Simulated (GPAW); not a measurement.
# BaTiO₃: electron bands

BaTiO₃ (space group Pm3̄m, No. 221), with a = 4.006 Å. The bands below were taken from a PBE calculation by GPAW (a plane-wave cutoff of 600 eV). Dots are the computed points. Zero is the top of the valence band.

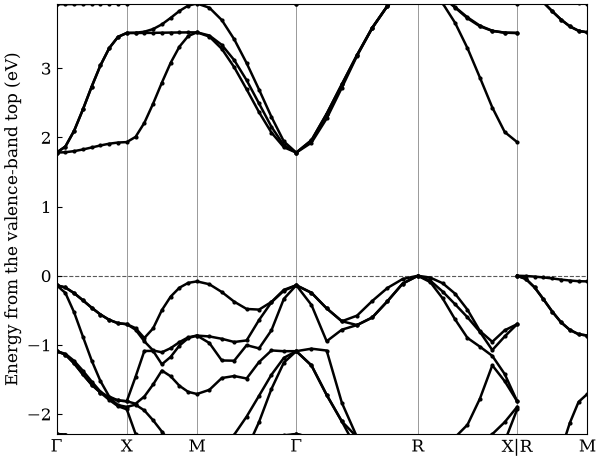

On the lines shown, the highest filled state is at R, the lowest empty one at Γ. The gap between them is 1.78 eV and indirect; the smallest vertical gap is 1.92 eV, at Γ. Gaps from PBE tend to fall short of measured ones, often by a third or more. Spin–orbit coupling isn't included.

```
point  highest filled (eV)  lowest empty (eV)  difference (eV)
    Γ                −0.14               1.78             1.92
    X                −0.70               1.93             2.63
    M                −0.08               3.52             3.60
    R                 0.00               4.18             4.18
```

Some of these levels lie outside the frame of the plot.

Measured cost of this study's runs, whether or not they are used above (GPAW, PBE, BaTiO3, 5 atoms, cutoff 600 eV), all on 4 MPI ranks of AMD EPYC 9R45 (Zen 5), shared host:

| run | k-mesh | wall time |
| --- | --- | --- |
| SCF | 6×6×6 | 6.9 s |
| bands | – | 8.4 s |

Each time is that of one step. Some steps read the files of earlier runs, which need not all be listed here.
